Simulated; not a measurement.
# Ru₂Si seen along its three axes

Ru₂Si, orthorhombic, space group Pnma (No. 62), with a = 5.207 Å, b = 3.971 Å and c = 7.337 Å. The picture shows the structure after relaxing cell and atoms with LDA.

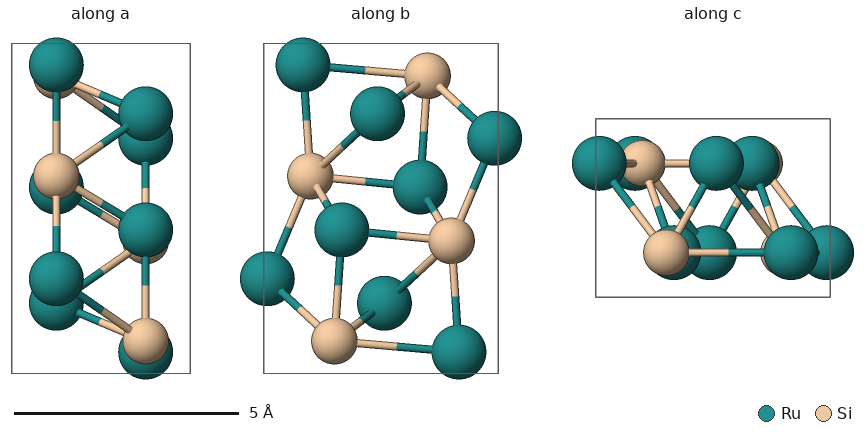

All three outlines are rectangles: b and c (3.97 by 7.34 Å) down a, a and c (5.21 by 7.34 Å) down b and a and b (5.21 by 3.97 Å) down c.

Whether Ru₂Si takes this structure at room conditions isn't tested here.

The run (cell relaxation, LDA, SiRu2, 12 atoms, k-mesh 6×8×4, cutoff 1197.3 eV) took 6.6 min on 4 threads of Arm Neoverse V1, shared host.
